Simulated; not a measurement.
# Electron–phonon coupling in PdTe

PdTe in the hexagonal space group P6₃/mmc; a = 4.157 Å and c = 5.612 Å. Computed with PBEsol: phonons by linear response on 3 × 3 × 2 wavevectors and couplings interpolated to a 24 × 24 × 12 mesh, at the computed lattice constants.

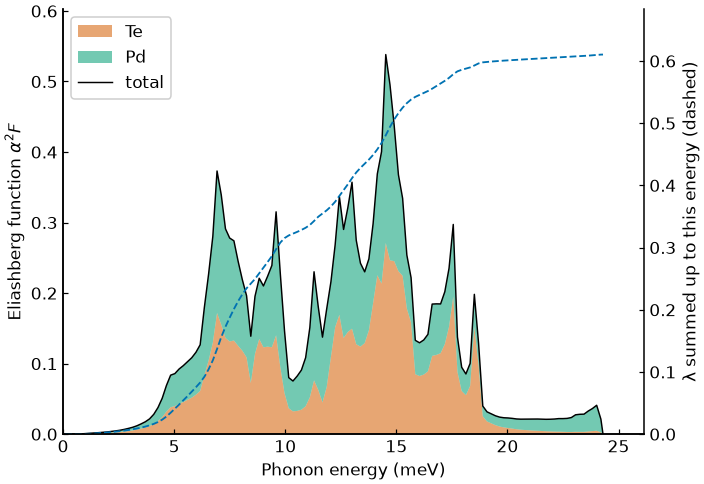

α²F counts the phonons at each energy, weighted by how strongly they scatter electrons at the Fermi level; λ is twice the integral of α²F(ω)/ω. The dashed line ends at λ = 0.61. Half of it comes from phonons under 9.7 meV, although α²F peaks at 14.5 meV: each phonon counts with one over its energy. Te accounts for 51 % of λ. The logarithmic mean of the phonon energies, weighted by the coupling, is 9.7 meV. With μ* = 0.1 for the Coulomb repulsion the Allen–Dynes formula turns these numbers into a superconducting transition near 3 K, an estimate that depends strongly on λ and μ*. The density of states at the Fermi level is 1.12 per eV, spin and cell. Halving the mesh of the coupling within this run changes λ by 8 %, so it is settled no better than that.

The run (DFPT phonons and electron-phonon coupling, PBEsol, TePd, 4 atoms, k-mesh 15×15×10, cutoff 420 eV, q-mesh 3×3×2, dense mesh 24×24×12) took 1.9 min on 1 × NVIDIA GB200 (shared by up to 2 runs) with 16 threads of Arm Neoverse V2, shared host.
